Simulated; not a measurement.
# Counting the atoms in a cell of In₂Ag

In₂Ag, tetragonal, space group I4/mcm (No. 140), a = 6.694 Å and c = 5.564 Å. This is the relaxed structure, by PBEsol with D3(BJ) dispersion.

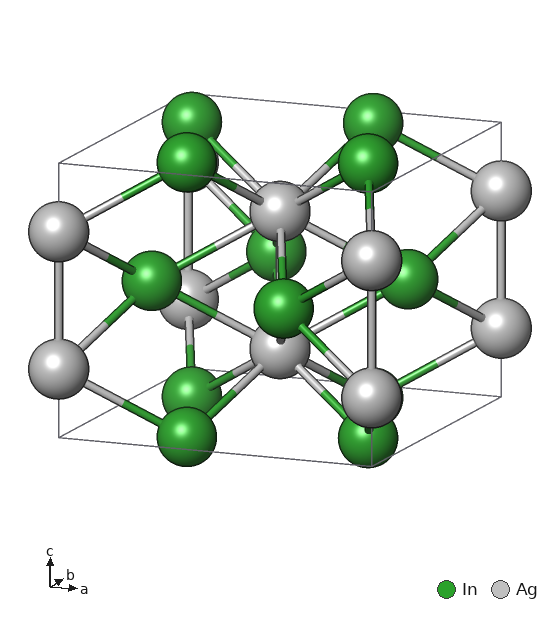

The picture shows more atoms than one cell owns: a corner is shared by eight cells, an edge by four and a face by two. That gives:

```
element       place  drawn  share of each  atoms
     In   on a face      8            1/2      4
     In      inside      4              1      4
     Ag  on an edge      8            1/4      2
     Ag      inside      2              1      2
```

So the cell holds 8 In and 4 Ag, which is four formula units of In₂Ag.

Its volume is 249.33 Å³ and the atoms in it weigh 1350.02 u, so the density is 1350.02 × 1.6605 / 249.33 = 8.99 g/cm³.

Run time: 1.7 min on 8 threads of Intel Xeon at 2.50GHz (Skylake/Cascade Lake), shared host (cell relaxation, PBEsol+D3(BJ), In2Ag, 6 atoms, k-mesh 8×8×8, cutoff 420 eV).
